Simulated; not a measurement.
# Density of states and valence spectrum of La₂O₃

La₂O₃, trigonal, space group P3̄m1 (No. 164), with a = 3.931 Å and c = 6.112 Å. A PBEsol calculation by the program (a plane-wave cutoff of 420 eV and 6 × 6 × 4 k-points); the density of states was taken on 12 × 12 × 8 k-points. Each shell's density of states is weighted with its atomic cross section and broadened (Gaussian of 0.45 eV, Lorentzian of 0.05 eV growing by 0.03 eV per eV of depth).

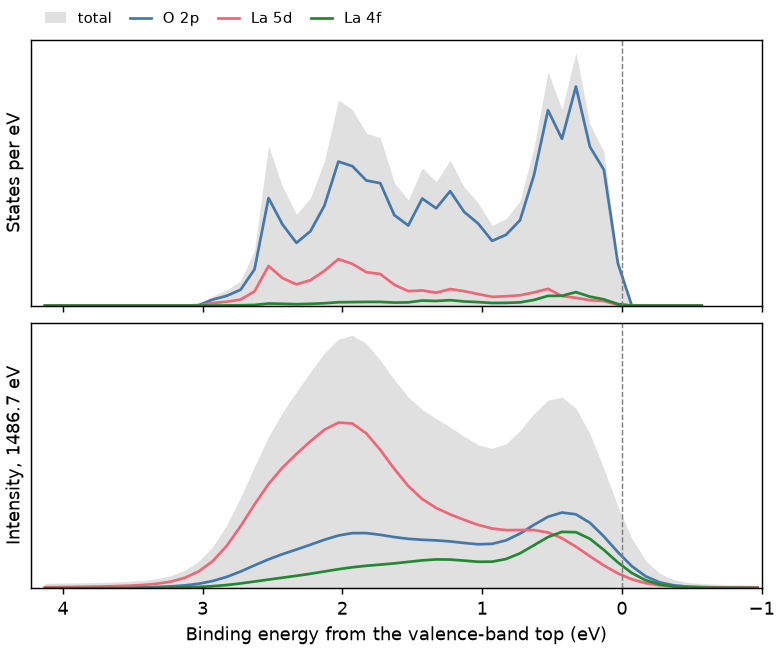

Of the filled states in the plot 77 % are O 2p, but they give 28 % of the intensity that these states yield at 1486.7 eV, since their cross section per electron is small. In the plot the spectrum peaks at 0.4 eV (a mix, O 2p first with 39 %) and 1.9 eV (La 5d, 65 %). Other strong lines lie outside the plot: La 5p at 13.2 eV, O 2s at 17.0 eV and La 5s at 29.5 eV. Spin–orbit coupling, left out here, splits the La 5p line.

The levels are Kohn–Sham ones, so measured peaks can lie elsewhere, and satellites and background are missing.

Measured cost: 11 s on 4 threads of Arm Neoverse N1, shared host (SCF, bands and DOS, PBEsol, La2O3, 5 atoms, k-mesh 6×6×4, cutoff 420 eV, dense mesh 12×12×8).
